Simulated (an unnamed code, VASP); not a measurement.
## GaP: VASP beside the unnamed code

Wanted: the spread between two codes on one cell, functional and k mesh. The cell is a member of a volume series, scaled by 0.97 from a relaxed one, so a pressure remains.

Method: plane waves, with VASP 6.6.1 beside it; single point at LDA and single point at r2SCAN, in the unnamed code.

## 1. The structure

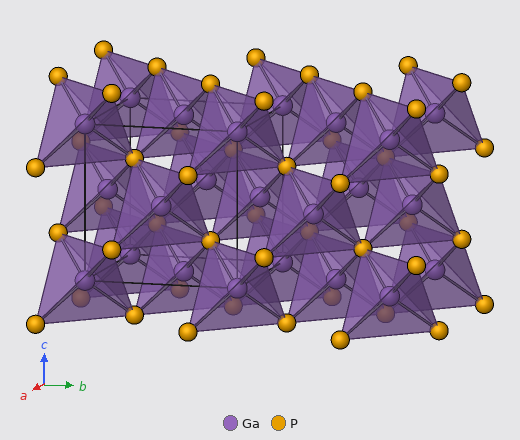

The starting structure, seen slightly off an axis (gallium purple, phosphorus orange). 1×2×1 cells are drawn. This picture shows the conventional cell, with its axes. Some periodic images of atoms are drawn too.

## 2. VASP: single point, LDA

A single point gives forces, pressure and levels at one fixed geometry, so differences don't come from the geometry; what else differs is listed under the comparison.

Lines of VASP's logs that name or quote its potential files are left out.

The input asks for a relaxation, which ended at its first step since no free force or stress exceeded the threshold; so it serves as a single point.

INCAR reads:

```
SYSTEM = GaP
PREC = Accurate
ENCUT = 500
EDIFF = 1E-07
NELM = 100
ISMEAR = 0
SIGMA = 0.03
LREAL = .FALSE.
ALGO = Normal
GGA = CA
NBANDS = 15
LORBIT = 11
LWAVE = .FALSE.
LCHARG = .FALSE.
KPAR = 4
IBRION = 2
NSW = 50
ISIF = 4
EDIFFG = -0.002
```

POSCAR reads:

```
GaP
1.0
    0.0000000000      2.6695344808      2.6695344808
    2.6695344808      0.0000000000      2.6695344808
    2.6695344808      2.6695344808      0.0000000000
Ga P
1 1
Direct
    0.0000000000      0.0000000000      0.0000000000
    0.7500000000      0.7500000000      0.7500000000
```

KPOINTS reads:

```
Automatic mesh
0
Gamma
8 8 8
0 0 0
```

PAW data sets: Ga_d and P (LDA family, release 64).

Launch:

```bash
> mpirun -np 4 vasp_std
```

Numbers of over 12 decimals in the logs are rounded to 6 here.

The program printed:

```text
[banner, memory and clock lines left out]
running    4 mpi-ranks, on    1 nodes
 distrk:  each k-point on    1 cores,    4 groups
 distr:  one band on    1 cores,    1 groups

 POSCAR found type information on POSCAR GaP
 POSCAR found :  2 types and       2 ions
 LDA part: xc-table for (Slater(with rela. corr.)+CA(PZ))
 , standard interpolation
 POSCAR, INCAR and KPOINTS ok, starting setup
 FFT: planning ... GRIDC
 FFT: planning ... GRID_SOFT
 FFT: planning ... GRID
 WAVECAR not read
 entering main loop
       N       E                     dE             d eps       ncg     rms          rms(c)
DAV:   1     0.774365966758E+02    0.77437E+02   -0.88975E+03   902   0.170E+03
DAV:   2    -0.484369496094E+01   -0.82280E+02   -0.78805E+02  1003   0.313E+02
DAV:   3    -0.106974380500E+02   -0.58537E+01   -0.58334E+01  1080   0.682E+01
DAV:   4    -0.107869821003E+02   -0.89544E-01   -0.89524E-01  1083   0.898E+00
DAV:   5    -0.107887869199E+02   -0.18048E-02   -0.18043E-02  1088   0.113E+00    0.465E+00
DAV:   6    -0.104989325953E+02    0.28985E+00   -0.39449E-01  1347   0.118E+01    0.302E+00
DAV:   7    -0.104446706288E+02    0.54262E-01   -0.10164E-01  1179   0.239E+00    0.111E+00
DAV:   8    -0.104400873548E+02    0.45833E-02   -0.12775E-02  1067   0.134E+00    0.231E-01
DAV:   9    -0.104400406894E+02    0.46665E-04   -0.10920E-03  1320   0.437E-01    0.646E-02
DAV:  10    -0.104400347896E+02    0.58997E-05   -0.56565E-05  1321   0.952E-02    0.247E-02
DAV:  11    -0.104400406360E+02   -0.58464E-05   -0.93241E-06  1152   0.463E-02    0.803E-03
DAV:  12    -0.104400404014E+02    0.23464E-06   -0.55301E-07  1032   0.885E-03    0.528E-03
DAV:  13    -0.104400403784E+02    0.22947E-07   -0.20587E-07  1006   0.474E-03
   1 F= -.10440040E+02 E0= -.10440040E+02  d E =-.104400E+02
 curvature:   0.00 expect dE= 0.000E+00 dE for cont linesearch  0.000E+00
 trial: gam= 0.00000 g(F)=  0.224E-46 g(S)=  0.418E-34 ort = 0.000E+00 (trialstep = 0.100E+01)
 search vector abs. value=  0.100E-09
 reached required accuracy - stopping structural energy minimisation
```

OUTCAR, selected parts (step 2):

```text
ion  position               nearest neighbor table
   1  0.000  0.000  0.000-   2 2.31   2 2.31   2 2.31   2 2.31
   2  0.750  0.750  0.750-   1 2.31   1 2.31   1 2.31   1 2.31

  LATTYP: Found a face centered cubic cell.
 ALAT       =     5.3390689616

 Subroutine GETGRP returns: Found 24 space group operations
 (whereof 24 operations were pure point group operations)

The static configuration has the point symmetry T_d .

 Found     29 irreducible k-points:

   k-points           NKPTS =     29   k-points in BZ     NKDIM =     29   number of bands    NBANDS=     15

   dimension x,y,z NGX =    28 NGY =   28 NGZ =   28
   dimension x,y,z NGXF=    56 NGYF=   56 NGZF=   56

   ENCUT  =  500.0 eV  36.75 Ry    6.06 a.u.   6.88  6.88  6.88*2*pi/ulx,y,z

   NELECT =      18.0000    total number of electrons

 k-points in reciprocal lattice and weights: Automatic mesh
   0.00000000  0.00000000  0.00000000       0.002
   0.12500000  0.00000000  0.00000000       0.016
   0.25000000  0.00000000  0.00000000       0.016
   0.37500000  0.00000000  0.00000000       0.016
   0.50000000  0.00000000  0.00000000       0.008
   0.12500000  0.12500000  0.00000000       0.012
   0.25000000  0.12500000  0.00000000       0.047
   0.37500000  0.12500000  0.00000000       0.047
   0.50000000  0.12500000  0.00000000       0.047
[...]
-0.37500000  0.50000000  0.12500000       0.023
  -0.25000000  0.50000000  0.25000000       0.012

 average (electrostatic) potential at core
       1 -65.9913       2 -84.0155

 E-fermi :   5.3560

 k-point     1 :       0.0000    0.0000    0.0000
  band No.  band energies     occupation
    ...
      5      -9.5440      2.00000
      6      -7.8273      2.00000
      7       5.1657      2.00000
      8       5.1657      2.00000
      9       5.1657      2.00000
     10       7.3218      0.00000
     11       8.9375      0.00000
     12       8.9375      0.00000
     13       8.9375      0.00000
     14      13.9409      0.00000
    ...

 k-point     2 :       0.1250    0.0000    0.0000
  band No.  band energies     occupation
    ...
      5      -9.5441      2.00000
      6      -7.6078      2.00000
      7       3.4801      2.00000
      8       4.9075      2.00000
      9       4.9075      2.00000
     10       7.7949      0.00000
     11       9.3201      0.00000
     12       9.3201      0.00000
     13       9.6710      0.00000
     14      14.3501      0.00000
    ...

 k-point     3 :       0.2500    0.0000    0.0000
  band No.  band energies     occupation
    ...
      5      -9.5426      2.00000
      6      -6.9842      2.00000
      7       1.0914      2.00000
      8       4.4325      2.00000
      9       4.4325      2.00000
     10       7.3831      0.00000
     11       9.8498      0.00000
     12       9.8498      0.00000
     13      11.6820      0.00000
     14      14.1529      0.00000
    ...

  Total        0.6962966      0.6962966      0.6962966      0.0000000      0.0000000      0.0000000
  in kB       29.3202917     29.3202917     29.3202917      0.0000000      0.0000000      0.0000000
  external PRESSURE =      29.3202917 kB  Pullay stress =       0.0000000 kB

  energy-cutoff  :      500.00
  volume of cell :       38.05
      direct lattice vectors                 reciprocal lattice vectors
     0.000000000  2.669534481  2.669534481    -0.187298573  0.187298573  0.187298573
     2.669534481  0.000000000  2.669534481     0.187298573 -0.187298573  0.187298573
     2.669534481  2.669534481  0.000000000     0.187298573  0.187298573 -0.187298573

 POSITION                                       TOTAL-FORCE (eV/Angst)
 -----------------------------------------------------------------------------------
      0.00000      0.00000      0.00000         0.000000      0.000000      0.000000
      4.00430      4.00430      4.00430        -0.000000     -0.000000     -0.000000
 -----------------------------------------------------------------------------------
    total drift:                               -0.000001     -0.000001     -0.000000

  FREE ENERGIE OF THE ION-ELECTRON SYSTEM (eV)
  ---------------------------------------------------
  free  energy   TOTEN  =       -10.4400403784 eV

  energy  without entropy=      -10.4400403784  energy(sigma->0) =      -10.44004038

 reached required accuracy - stopping structural energy minimisation

 total charge
# of ion       s       p       d       tot
------------------------------------------
    1        0.880   0.929  10.024  11.834
    2        1.021   1.554   0.000   2.575
--------------------------------------------------
tot          1.901   2.484  10.024  14.409

[... 3 further parts left out ...]
```

CONTCAR:

```
GaP
   1.00000000000000
     0.0000000000000000    2.6695344807999999    2.6695344807999999
     2.6695344807999999    0.0000000000000000    2.6695344807999999
     2.6695344807999999    2.6695344807999999    0.0000000000000000
  Ga              P
     1     1
Direct
     0.0000000000000000    0.0000000000000000    0.0000000000000000
     0.7500000000000000    0.7500000000000000    0.7500000000000000
```

## 3. The unnamed code: single point, LDA

The unnamed code runs on its default PAW (the set named soft_2) files.

The same cell, functional (in two slightly different forms), mesh and smearing now go to the unnamed code, which takes its cutoff from its data sets.

input.yaml reads:

```yaml
crystal:
  lattice:
    - [0.0, 2.66953448, 2.66953448]
    - [2.66953448, 0.0, 2.66953448]
    - [2.66953448, 2.66953448, 0.0]
  atoms:
    - { symbol: Ga, position: [0.0, 0.0, 0.0] }
    - { symbol: P, position: [0.75, 0.75, 0.75] }
hamiltonian:
  xc: lda
  pseudopotentials: { kind: paw }
kpoints:
  mp_grid: { grid: [8, 8, 8] }
scf:
  occupations: { method: gaussian, width: 0.03 }
  n_extra_bands: 4
output:
  forces: true
  stress: true
  eigenvalues: true
```

Launch:

```bash
> dft run input.yaml --threads 2 --pin off --max-ram 4608MiB --backend cpu --events-out ev --progress --plain --runs-dir out
```

The program printed:

```text
scf.n_extra_bands = 4 over 9 filled bands (N_el = 18.0): the run solves 13 bands
Engine: dft, aarch64-unknown-linux-gnu
Pseudopotentials: kind: paw
Pseudopotential: Ga, paw, valence charge 13, recommended cutoff 420 eV (normal), Ga.paw
Pseudopotential: P, paw, valence charge 5, recommended cutoff 420 eV (normal), P.paw
Functional definition: SPW92
  exchange = slater_x
  correlation = pw_c
Crystal: 2 atoms, lattice volume = 38.048 Å³
Basis set: ecut = 420 eV, 725 PW (Γ)
Bands: 13, of which v1, the nominal top of the filled ones, is band 9 counted from 1 (8 counted from 0)
Symmetry: 24 space group operations
Space group: F-43m (ITA 216), of the structure as read, at distance tolerance 3.4e-5 Å
k-points: 29 of 512 (time reversal used)
Non-local potential: Ga, projectors of the file, l = 0: 2, l = 1: 2, l = 2: 3, l = 3: 1
Non-local potential: P, projectors of the file, l = 0: 2, l = 1: 2, l = 2: 2
PAW form: soft (Blöchl's): semilocal exchange-correlation on the pseudo side does not see the compensation charge
PAW frozen core: Ga, regenerated for the run's functional, and the local potential with it (the file was generated under x = pbe(κ = 0.804, μ = 0.219515), c = pbe(β = 0.066725))
PAW frozen core: P, regenerated for the run's functional, and the local potential with it (the file was generated under x = pbe(κ = 0.804, μ = 0.219515), c = pbe(β = 0.066725))
PAW one-centre angular grid: Ga, 590 points (default); XC on 64 Gauss nodes
PAW one-centre angular grid: P, 110 points (default); XC on 64 Gauss nodes
Initial density: superposition of atomic densities (neutral atoms: chi_scale 0, normalization atom), corrected by the library's trained network
Initial wavefunctions: pseudopotential atomic-orbital guess
Functional: x = slater, c = lda
SCF iter   1: F=—  HF=-4433.761603 eV  |F-HF|=—  |Δ(HF+E_count)|=         —  Δρ=6.47e-3  dr2=1.47e-2  ethr=1.77e-3  ⟨swp⟩=6.1  Hψ=2521  notcnv=0
preconditioner: auto → none  [insulator: Δε(μ)=1.313 eV  Ē_g=15.780 eV  σ=0.030 eV  W_gap=1.00  n_scr=14 (ndim 8)  ℏωp=25.5 eV  f_vac=0.006  D(μ)=0.00/eV (n_scr^D=0)  ε∞_Penn≈3.6]
SCF iter   2: F=—  HF=-4433.756382 eV  |F-HF|=—  |Δ(HF+E_count)|=   5.22e-3  Δρ=2.98e-3  dr2=1.37e-3  ethr=8.14e-5  ⟨swp⟩=3.0  Hψ=836  notcnv=0
SCF iter   3: F=—  HF=-4433.756067 eV  |F-HF|=—  |Δ(HF+E_count)|=   3.15e-4  Δρ=9.04e-4  dr2=2.32e-4  ethr=7.60e-6  ⟨swp⟩=2.0  Hψ=747  notcnv=0
SCF iter   4: F=—  HF=-4433.755976 eV  |F-HF|=—  |Δ(HF+E_count)|=   9.05e-5  Δρ=3.69e-4  dr2=2.23e-5  ethr=1.29e-6  ⟨swp⟩=2.0  Hψ=634  notcnv=0
SCF iter   5: F=—  HF=-4433.755968 eV  |F-HF|=—  |Δ(HF+E_count)|=   8.63e-6  Δρ=2.05e-5  dr2=1.09e-7  ethr=1.24e-7  ⟨swp⟩=2.0  Hψ=626  notcnv=0
SCF iter   6: F=-4433.755968 eV  HF=-4433.755968 eV  |F-HF|=4.21e-9  |Δ(HF+E_count)|=   1.78e-8  Δρ=3.99e-6  dr2=4.45e-9  ethr=5.56e-10  ⟨swp⟩=6.8  Hψ=1868  notcnv=0
SCF 1 converged in 6 iterations: F = -4433.755968 eV  dr2 = 4.45e-9
  greatest PAW one-centre occupation: 0.994 electrons in one spin orbital (limit 2), on the Ga atom at site 0 (counted from 0), in its partial waves of l = 2
SCF converged after 6 iterations
Free energy (F): -4433.755968 eV
Harris-Foulkes:  -4433.755968 eV  (|F-HF|=4.21e-9)
Internal energy: -4433.755968 eV  (E = F + TS)
E sigma→0 (E₀):  -4433.755968 eV
Fermi energy:    8.333501 eV
--- Per-component energies (eV) ---
  E_band       = -52.811607
  E_kinetic    = 188.676720
  E_local      = -2164.070702  (includes V_loc(G=0)·N_el)
  E_nonlocal   = 462.079878
  E_hartree    = 1001.512770
  E_xc         = -131.183016
  E_vxc        = -121.010311  (∫ρ·V_xc dr)
  E_paw        = -2452.576324  (= ΣΔE_a)
  E_vpaw       = -421.515322  (= ΣTr[D̂ρ^β])
  E_aug_tail   = -0.000133  (compensation charges beyond the density's cutoff)
  E_ewald      = -1340.040992
  E_core_change = 1.845831  (= ΣΔE_core)
  E_smearing   = -0.000000  (= −TS)
  E_closure    = -0.000000  (closes the sum)
  Σ components = -4433.755968   (vs F -4433.755968, Δ=0.00e0)
--- Forces (eV/Å), atoms counted from 1 ---
  atom   1  Ga    -0.00000000     0.00000000    -0.00000000
  atom   2  P      0.00000000    -0.00000000    -0.00000000
  max |Σ_I F_I| component: 2.22e-16 eV/Å
--- Stress (GPa, compression-positive) ---
        2.803664       0.000000      -0.000000
        0.000000       2.803664       0.000000
       -0.000000       0.000000       2.803664
  P = ⅓ Tr σ = 2.8037 GPa (28.037 kbar)
--- Band table (eV; the first three rows and the last of 29) ---
  k-point 0: bands = [... 5 lower, -5.3532, 7.6494, 7.6494, 7.6494, 9.7763, 11.4147, 11.4147, 11.4147]
  k-point 1: bands = [... 5 lower, -5.1337, 5.9583, 7.3911, 7.3911, 10.2592, 11.7961, 11.7961, 12.1428]
  k-point 2: bands = [... 5 lower, -4.5102, 3.5685, 6.9159, 6.9159, 9.8507, 12.3244, 12.3244, 14.1519]
  k-point 28: bands = [... 5 lower, -1.9372, 0.7291, 3.7260, 3.8645, 12.2545, 12.6777, 13.6371, 13.7910]
```

Elapsed: 1.7 s, on 2 threads of Arm Neoverse N1, shared host; peak memory 0.29 GiB.

The run ends at a pressure of 2.80 GPa.

## 4. Comparison

Known differences besides the PAW data sets themselves: the two LDA forms differ slightly; the cutoff is 420 eV in the unnamed code and 500 eV in VASP; the unnamed code makes its cores anew for this functional, VASP keeps those of its LDA data sets. Total energies have different zeros and are not compared.

Compared:

| quantity | unnamed code | VASP | difference |
| --- | --- | --- | --- |
| pressure (GPa) | 2.80 | 2.93 | -0.13 |
| gap on the k mesh (eV) | 1.368 | 1.367 | +0.002 |

The unnamed code's pressure holds a Pulay correction of 0.05 GPa; VASP's holds none.

## 5. What moves the difference

An all-electron run, which needs no data sets, serves as referee.

| run | difference in gap on the k mesh (eV) |
| --- | --- |
| as above | 0.0015 |
| unnamed code's all-electron LAPW method | 0.0028 |

The further unnamed-code run took 12 s on 2 threads of Arm Neoverse N1, shared host.

## 6. VASP: single point, LDA

With cell and atoms fixed, the geometry can't cause a difference; cores, projectors, grids and the points listed under the comparison can. The cell compared in this pair holds 40.40 Å³, against 38.05 Å³ for the pair before.

The input asks for a relaxation, which ended at its first step since no free force or stress exceeded the threshold; so it serves as a single point.

INCAR is that of step 2.

POSCAR reads:

```
GaP
1.0
    0.0000000000      2.7234790042      2.7234790042
    2.7234790042      0.0000000000      2.7234790042
    2.7234790042      2.7234790042      0.0000000000
Ga P
1 1
Direct
    0.0000000000      0.0000000000      0.0000000000
    0.7500000000      0.7500000000      0.7500000000
```

KPOINTS is that of step 2.

Launch:

```bash
> mpirun -np 4 vasp_std
```

The program printed:

```text
[... set-up lines as in an earlier step ...]
 entering main loop
       N       E                     dE             d eps       ncg     rms          rms(c)
DAV:   1     0.790829062328E+02    0.79083E+02   -0.90324E+03   886   0.168E+03
DAV:   2    -0.466557176001E+01   -0.83748E+02   -0.80132E+02   975   0.302E+02
DAV:   3    -0.106588485345E+02   -0.59933E+01   -0.59707E+01  1080   0.677E+01
DAV:   4    -0.107593994217E+02   -0.10055E+00   -0.10052E+00  1054   0.964E+00
[...]
DAV:  11    -0.104414331575E+02   -0.62198E-05   -0.83233E-06  1122   0.445E-02    0.680E-03
DAV:  12    -0.104414329791E+02    0.17839E-06   -0.49040E-07  1073   0.758E-03    0.472E-03
DAV:  13    -0.104414329555E+02    0.23614E-07   -0.19460E-07   954   0.448E-03
   1 F= -.10441433E+02 E0= -.10441433E+02  d E =-.104414E+02
[...]
reached required accuracy - stopping structural energy minimisation
```

Parts of OUTCAR (step 6):

```text
  Total       -0.6284246     -0.6284246     -0.6284246     -0.0000000      0.0000000      0.0000000
  in kB      -24.9207836    -24.9207836    -24.9207836     -0.0000000      0.0000000      0.0000000
  external PRESSURE =     -24.9207836 kB  Pullay stress =       0.0000000 kB

 POSITION                                       TOTAL-FORCE (eV/Angst)
 -----------------------------------------------------------------------------------
      0.00000      0.00000      0.00000         0.000000      0.000000      0.000000
      4.08522      4.08522      4.08522        -0.000000     -0.000000     -0.000000
 -----------------------------------------------------------------------------------
    total drift:                               -0.000001     -0.000001     -0.000000

  FREE ENERGIE OF THE ION-ELECTRON SYSTEM (eV)
  ---------------------------------------------------
  free  energy   TOTEN  =       -10.4414329555 eV

  energy  without entropy=      -10.4414329555  energy(sigma->0) =      -10.44143296

[... 2 parts as in an earlier step ...]

[... 2 further parts left out ...]
[key lines of the parts left out:]
E-fermi :   4.6470
```

## 7. The unnamed code: single point, LDA

The same cell, functional (in two slightly different forms), mesh and smearing now go to the unnamed code, which takes its cutoff from its data sets.

The cell is a member of a volume series, scaled by 1.03 from a relaxed one, so a pressure remains.

input.yaml, the sections that differ from step 3:

```yaml
crystal:
  lattice:
    - [0.0, 2.723479, 2.723479]
    - [2.723479, 0.0, 2.723479]
    - [2.723479, 2.723479, 0.0]
  atoms:
    - { symbol: Ga, position: [0.0, 0.0, 0.0] }
    - { symbol: P, position: [0.75, 0.75, 0.75] }
# hamiltonian, kpoints, scf, output: as in step 3
```

Launch:

```bash
> dft run input.yaml --threads 2 --pin off --max-ram 4608MiB --backend cpu --events-out ev --progress --plain --runs-dir out
```

The program printed:

```text
[...]
Crystal: 2 atoms, lattice volume = 40.402 Å³
Basis set: ecut = 420 eV, 749 PW (Γ)
Bands: 13, of which v1, the nominal top of the filled ones, is band 9 counted from 1 (8 counted from 0)
Symmetry: 24 space group operations
[...]
k-points: 29 of 512 (time reversal used)
[...]
--- Band table (eV; the first three rows and the last of 29) ---
  k-point 0: bands = [... 5 lower, -5.6684, 6.8657, 6.8657, 6.8657, 8.4905, 10.6515, 10.6515, 10.6515]
  k-point 1: bands = [... 5 lower, -5.4657, 5.1876, 6.6308, 6.6308, 9.1557, 11.0045, 11.0045, 11.2069]
  k-point 2: bands = [... 5 lower, -4.8895, 2.9241, 6.1920, 6.1920, 8.8601, 11.5135, 11.5135, 13.0525]
  k-point 28: bands = [... 5 lower, -2.5639, 0.2124, 3.2354, 3.3824, 11.4550, 11.6359, 12.8297, 12.8659]
[key lines of the parts left out:]
SCF converged after 6 iterations
Free energy (F): -4433.755325 eV
Fermi energy:    7.609328 eV
P = ⅓ Tr σ = -2.5971 GPa (-25.971 kbar)
```

Elapsed: 1.8 s, on 2 threads; peak memory 0.29 GiB; 3.1 s of CPU time.

For the gap on the k-mesh, step 4 gave 1.37 eV; this run, with cell volume +6.2 %, gives 1.49 eV.

## 8. Differences

Compared:

| quantity | unnamed code | VASP | difference |
| --- | --- | --- | --- |
| pressure (GPa) | -2.60 | -2.49 | -0.11 |
| gap on the k mesh (eV) | 1.488 | 1.490 | -0.002 |

The unnamed code's pressure holds a Pulay correction of 0.04 GPa; VASP's holds none.

## 9. Looking for the cause

An all-electron run, which needs no data sets, serves as referee.

| run | difference in gap on the k mesh (eV) |
| --- | --- |
| as above | -0.0021 |
| unnamed code's all-electron LAPW method | -0.0016 |

The further unnamed-code run took 12 s on 2 threads of Arm Neoverse N1, shared host.

(Continued in part 2 of 2.)

[Lines on the potential files, build, host, timing and source positions are cut from VASP's logs without a mark.]

[Logs are printed without paths, hosts, clocks, repeated set-up lines and the standing remarks that a program may print on its own settings, such as how far it seeks lower states.]

[Hosts, paths, dates, database ids (printed as entryN), source tags and the programs' standing remarks are cut or masked in the printed files.]
